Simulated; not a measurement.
**NO on a Al(100) slab cut from the Fm-3m phase: a line through a two-coordinate scan**

Method: DFT PBE, scalar-relativistic, plane waves, PAW.

### Step 1. The structure to begin with

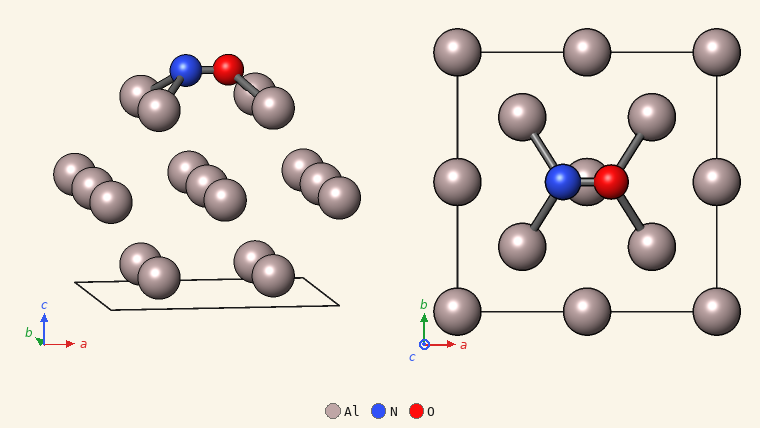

Start, viewed from the side (left, normal up) and from above (right); aluminium light grey, nitrogen blue, oxygen red; 1×1 surface cells, with atoms on the cell's edges repeated; the outline under the slab is one cell, and the vacuum is left out.

Coordinates:

```cif
data_structure
_symmetry_space_group_name_H-M 'P 1'
_symmetry_Int_Tables_number 1
_cell_length_a 5.7143
_cell_length_b 5.7143
_cell_length_c 22.1750
_cell_angle_alpha 90.000
_cell_angle_beta 90.000
_cell_angle_gamma 90.000
_cell_volume 724.09
loop_
_atom_site_label
_atom_site_type_symbol
_atom_site_fract_x
_atom_site_fract_y
_atom_site_fract_z
_atom_site_occupancy
Al1 Al 0.25000 0.25000 0.18038 1
Al2 Al 0.25000 0.75000 0.18038 1
Al3 Al 0.75000 0.25000 0.18038 1
Al4 Al 0.75000 0.75000 0.18038 1
Al5 Al 0.00000 0.00000 0.27441 1
Al6 Al 0.00000 0.50000 0.27441 1
Al7 Al 0.50000 0.00000 0.27441 1
Al8 Al 0.50000 0.50000 0.27441 1
Al9 Al 0.25000 0.25000 0.36866 1
Al10 Al 0.25000 0.75000 0.36866 1
Al11 Al 0.75000 0.25000 0.36866 1
Al12 Al 0.75000 0.75000 0.36866 1
N1 N 0.40725 0.50000 0.40474 1
O1 O 0.59275 0.50000 0.40474 1
```

This is the start of the line's first point, built on a substrate relaxed beforehand with the same method.

### Step 2. Plan of the line

Atoms count from 1 in the order of the input.

NO lies flat over one site of a rigid substrate while its bond length and height are varied.

The axes are (1) distance N13-O14: 8 values from 1.060 to 3.060 Å; (2) height of the NO axis above the plane of Al9: 8 values from 0.80 to 3.60 Å.

Nothing else is relaxed. Points are written as (first, second).

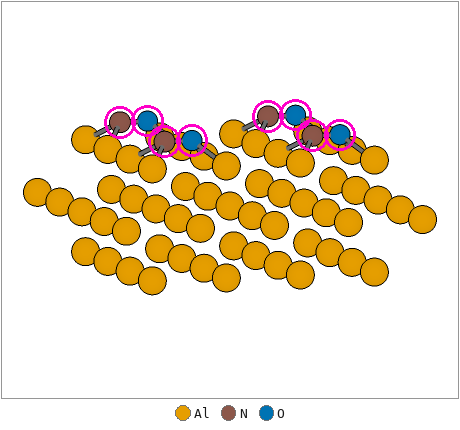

The geometry at (1.060 Å, 0.80 Å). Rings mark the moved atoms.

### Step 3. Point (1.060 Å, 0.80 Å)

A dipole layer in the vacuum cancels the field that periodic copies would set up if the slab's two faces differ.

input.yaml reads:

```yaml
crystal:
  lattice:
    - [5.7143028096, 0.0, 0.0]
    - [0.0, 5.7143028096, 0.0]
    - [0.0, 0.0, 22.1750227966]
  atoms:
    - { symbol: Al, position: [0.25, 0.25, 0.1803831291] }
    - { symbol: Al, position: [0.25, 0.75, 0.1803831291] }
    - { symbol: Al, position: [0.75, 0.25, 0.1803831291] }
    - { symbol: Al, position: [0.75, 0.75, 0.1803831291] }
    - { symbol: Al, position: [0.0, 0.0, 0.2744094953] }
    - { symbol: Al, position: [0.0, 0.5, 0.2744094953] }
    - { symbol: Al, position: [0.5, 0.0, 0.2744094953] }
    - { symbol: Al, position: [0.5, 0.5, 0.2744094953] }
    - { symbol: Al, position: [0.25, 0.25, 0.3686590481] }
    - { symbol: Al, position: [0.25, 0.75, 0.3686590481] }
    - { symbol: Al, position: [0.75, 0.25, 0.3686590481] }
    - { symbol: Al, position: [0.75, 0.75, 0.3686590481] }
    - { symbol: "N", position: [0.4072502775, 0.5, 0.404735674], spin: 1.0 }
    - { symbol: O, position: [0.5927497225, 0.5, 0.404735674] }
basis:
  ecutwfc: 420
kpoints:
  mp_grid: { grid: [5, 5, 1] }
hamiltonian:
  xc: pbe
scf:
  occupations: { method: gaussian, width: 0.1 }
output:
  forces: true
  eigenvalues: true
  populations: true
magnetization:
  spin_polarized: true
efield:
  axis: 3
  dipole_correction: true
  ramp_width: 0.04
```

The run is started by

```bash
$ dft run input.yaml --threads 4 --pin off --max-ram 12288MiB --backend cpu --events-out ev --progress --plain --runs-dir out
```

Q: Estimate wall time and peak memory on 4 threads of Intel Xeon Platinum 8375C at 2.90GHz (Ice Lake), shared host.

About 21 s, with a peak of 1.3 GiB.
